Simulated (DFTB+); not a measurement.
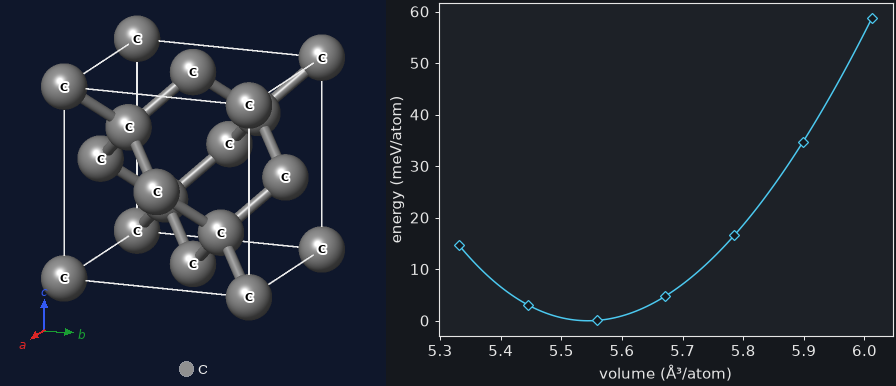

The picture above shows the energy against volume for C, space group Fd-3m (No. 227). The conventional cell is drawn beside the plot.

Cell as given: a = 2.522 Å, b = 2.522 Å, c = 2.522 Å, α = 60.00°, β = 60.00°, γ = 60.00°; 2 atoms.

Computed with DFTB+ 25.1: tight-binding or semiempirical theory, no spin polarisation; energies at scaled volumes of the given cell, shape and fractions fixed, counted from the fit's minimum, third-order Birch-Murnaghan fit. Level: GFN2-xTB.

| setting | value |
| --- | --- |
| k mesh | 5×5×5 |
| occupations | Fermi–Dirac |
| smearing width | 0.05 eV |
| potentials | the method's own minimal valence basis |
| program settings | supercell 2,2,2, atoms in supercell 16 |

Give the fitted equation-of-state parameters.

A third-order Birch–Murnaghan fit gives V0 = 5.54 Å³/atom, B0 = 541 GPa and B′ = 3.7.

Keep in mind: older periodic electrostatics; periodic multipoles.

Cost: 8 timed runs behind this took 2.1 to 18 s of wall time each (median 2.4 s), on one thread of Intel Xeon Platinum 8488C (Sapphire Rapids). Launch command: `dftb+ > dftb.out`. The hosts were shared with other jobs.
